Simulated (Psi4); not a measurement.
# LRC-wPBE/heavy-aug-cc-pVTZ (density fitting) run of HNCO (isocyanic acid)

What is the electrostatic solvation energy at fixed shape (ddCOSMO, acetone) of HNCO (isocyanic acid) at LRC-wPBE/heavy-aug-cc-pVTZ (density fitting)? 

Program for the calculation: Psi4 1.11.

2 further runs of the same task are left out: 2 set aside as unsound or not needed.

**What is known from experiment.**

Double ionization of gaseous HNCO, studied in an effusive jet by photoelectron–photoelectron coincidence at a photon energy of 40.8 eV, sets in at 32.2 ± 0.2 eV and peaks at 32.8 ± 0.3 eV [1]. The peak is reported as the vertical energy, and is therefore the figure to set beside a calculation at the neutral geometry. With the help of a calculation, the band is assigned to the ³A″ ground state of HNCO²⁺, formed by removing one electron each from the 2a″ and 9a′ orbitals [1]. The vertical triple ionization energy is 65 ± 1 eV, derived from spectral onsets in multi-electron coincidence measurements involving C 1s hole and core–valence states [1].

Infrared bands of the monomer isolated in solid argon at 10 K lie at 3511.5 cm⁻¹ (N–H stretch, in a region containing a Fermi resonance doublet), 770.0 cm⁻¹ (HNC bend) and 573.5 cm⁻¹ (NCO bend) [4]. The antisymmetric NCO stretch is at 2259.0 cm⁻¹ [3][4]. For the N–H stretch, anharmonicity places the observed fundamental well below the harmonic frequency, and the argon matrix lowers it by roughly a further 30 cm⁻¹ from the gas-phase position.

A pure HNCO multilayer on gold at 17 K, examined by reflection–absorption infrared spectroscopy, absorbs at 2240 cm⁻¹ (N=C=O asymmetric stretch) and at 3231, 3362 and 3554 cm⁻¹, all three assigned to N–H stretching [2]. These bands belong to the molecular solid and not to the free molecule; hydrogen bonding probably accounts for the two lower N–H positions. The 3554 cm⁻¹ band lies above that of the argon-isolated monomer, which is unusual for a hydrogen-bonded N–H stretch and makes its assignment doubtful.

Sources

[1] "Double and triple ionization of isocyanic acid" (2019, arXiv:1908.11441)
[2] "Hydrogenation at low temperatures does not always lead to saturation: the case of HNCO" (2015, arXiv:1502.03282)
[3] "Structure and IR Spectroscopic Properties of HNCO Complexes with SO2 Isolated in Solid Argon" (2021, doi:10.3390/molecules26216441)
[4] "Experimental FTIR-MI and Theoretical Studies of Isocyanic Acid Aggregates" (2023, doi:10.3390/molecules28031430)

The runs below aren't set against these values.

## Step 1: Starting point

The species is HNCO (4 atoms), meant as a singlet with charge 0. SMILES: `N=C=O`. The shape is that of a PBE0-D4/def2-TZVP optimisation.

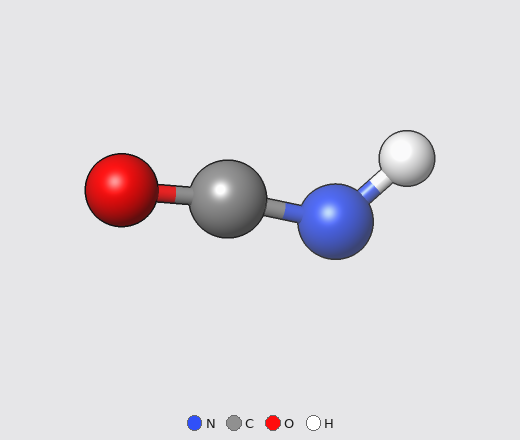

The structure, seen from a chosen angle (nitrogen blue, carbon grey, oxygen red, hydrogen white).

## Step 2: The energy at LRC-wPBE/heavy-aug-cc-pVTZ (density fitting)

The input, calc.dat:

```
memory 1600 mb

molecule {
  0 1
  N      0.505000    -0.390800    -0.422600
  C     -0.462300     0.160800     0.046400
  O     -1.461800     0.645200     0.383400
  H      1.419000    -0.415200    -0.007200
  units angstrom
  symmetry c1
}

set {
  reference rks
  scf_type df
}

e = energy('lrc-wpbe/heavy-aug-cc-pVTZ')
```

Started as:

```
$ psi4 -i calc.dat -o calc.out -n 1
```

calc.out:

```text
[...]
  Running in c1 symmetry.
[...]
  Nuclear repulsion =   59.480594069378860
[...]
  Multiplicity = 1
[...]
  Nalpha       = 11
  Nbeta        = 11
[...]
    Number of basis functions: 152
[...]
   @DF-RKS iter   1:  -168.44856449059449   -5.30191e-01   4.52247e-03 ADIIS/DIIS
[...]
   @DF-RKS iter   8:  -168.60909427720657   -3.90587e-07   7.57007e-07 DIIS
[...]
    Orbital Energies [Eh]
    ---------------------
    Doubly Occupied:
       1A    -18.977286     2A    -14.180564     3A    -10.199380
       4A     -1.205378     5A     -1.043006     6A     -0.707799
       7A     -0.610204     8A     -0.577985     9A     -0.572233
      10A     -0.428856    11A     -0.404933
[...]
  @DF-RKS Final Energy:  -168.60909427720657
   => Energetics <=
    Nuclear Repulsion Energy =             59.4805940693788600
    One-Electron Energy =                -346.6743144457315111
    Two-Electron Energy =                 136.2160112520308815
    DFT Exchange-Correlation Energy =     -17.6313851528847927
    Empirical Dispersion Energy =           0.0000000000000000
    VV10 Nonlocal Energy =                  0.0000000000000000
    Total Energy =                       -168.6090942772065659
[...]
 Multipole Moments:
 ------------------------------------------------------------------------------------
     Multipole            Electronic (a.u.)      Nuclear  (a.u.)        Total (a.u.)
 ------------------------------------------------------------------------------------
 L = 1.  Multiply by 2.5417464519 to convert [e a0] to [Debye]
 Dipole X            :         -0.9922809            1.7679693            0.7756885
 Dipole Y            :          0.4400904           -0.5238936           -0.0838032
 Dipole Z            :          0.2637645           -0.0203745            0.2433900
 Magnitude           :                                                    0.8172847
[...]
```

It took 4.8 s on 1 thread of Intel Xeon 6975P-C (Granite Rapids), shared host; peak memory 0.76 GiB.

## Step 3: A single-point energy at LRC-wPBE/heavy-aug-cc-pVTZ (density fitting, ddCOSMO acetone)

The input, chno.py:

```python
import psi4

psi4.set_memory('1600 MB')
psi4.set_num_threads(1)
psi4.core.set_output_file('run.log', False)

mol = psi4.geometry("""
N      0.505000    -0.390800    -0.422600
C     -0.462300     0.160800     0.046400
O     -1.461800     0.645200     0.383400
H      1.419000    -0.415200    -0.007200
symmetry c1
""")

options = {'basis': 'heavy-aug-cc-pVTZ', 'scf_type': 'df', 'ddx': True, 'ddx_model': 'cosmo', 'ddx_solvent': 'acetone', 'ddx_radii_set': 'uff'}
psi4.set_options(options)

e_tot = psi4.energy('LRC-WPBE')
print(f'LRC-WPBE energy: {e_tot:.10f} Eh')
```

Started as:

```
$ python chno.py
```

run.log:

```text
[...]
  Running in c1 symmetry.
[...]
  Nuclear repulsion =   59.480594069378860
[...]
  Multiplicity = 1
[...]
  Nalpha       = 11
  Nbeta        = 11
[...]
    Number of basis functions: 152
[...]
   @DF-RKS iter   1:  -168.45632002942395   -5.37556e-01   4.49276e-03 ADIIS/DIIS
[...]
   @DF-RKS iter   8:  -168.61392845232982   -3.59574e-07   6.38542e-07 DIIS
[...]
    Orbital Energies [Eh]
    ---------------------
    Doubly Occupied:
       1A    -18.978554     2A    -14.177368     3A    -10.199523
       4A     -1.207121     5A     -1.039482     6A     -0.702022
       7A     -0.614444     8A     -0.578517     9A     -0.572568
      10A     -0.429105    11A     -0.404378
[...]
  @DF-RKS Final Energy:  -168.61392845232982
   => Energetics <=
    Nuclear Repulsion Energy =             59.4805940693788600
    One-Electron Energy =                -346.6857517190171620
    Two-Electron Energy =                 136.2287291270565674
    DFT Exchange-Correlation Energy =     -17.6319766682145946
    Empirical Dispersion Energy =           0.0000000000000000
    VV10 Nonlocal Energy =                  0.0000000000000000
    DD Solvation Energy =                 -0.0055232615334789
    Total Energy =                       -168.6139284523298159
[...]
 Multipole Moments:
 ------------------------------------------------------------------------------------
     Multipole            Electronic (a.u.)      Nuclear  (a.u.)        Total (a.u.)
 ------------------------------------------------------------------------------------
 L = 1.  Multiply by 2.5417464519 to convert [e a0] to [Debye]
 Dipole X            :         -0.8384735            1.7679693            0.9294958
 Dipole Y            :          0.4210257           -0.5238936           -0.1028678
 Dipole Z            :          0.3075716           -0.0203745            0.2871971
 Magnitude           :                                                    0.9782773
[...]
```

On the terminal:

```text
LRC-WPBE energy: -168.6139284523 Eh
```

Wall time 8.4 s (1 thread of Intel Xeon 6975P-C (Granite Rapids), shared host); peak memory 0.76 GiB.

## Step 4: Results

At LRC-wPBE/heavy-aug-cc-pVTZ (density fitting):

```
                                        quantity          value
                         gas phase: total energy  -168.60909 Eh
                        gas phase: dipole moment         2.08 D
                          gas phase: HOMO energy      -11.02 eV
                          gas phase: LUMO energy        1.04 eV
                        gas phase: HOMO–LUMO gap       12.06 eV
                  ddCOSMO, acetone: total energy  -168.61393 Eh
                 ddCOSMO, acetone: dipole moment         2.49 D
                   ddCOSMO, acetone: HOMO energy      -11.00 eV
                   ddCOSMO, acetone: LUMO energy        0.26 eV
                 ddCOSMO, acetone: HOMO–LUMO gap       11.26 eV
    ddCOSMO, acetone: solvent term in the energy   -14.5 kJ/mol
energy change from gas to solvent at fixed shape      -0.132 eV
```

What this shows: The solvent model (ddCOSMO, acetone) lowers the energy by 0.13 eV (−12.7 kJ/mol) at the same shape. It holds the electrostatic part alone, without cavity or dispersion terms.
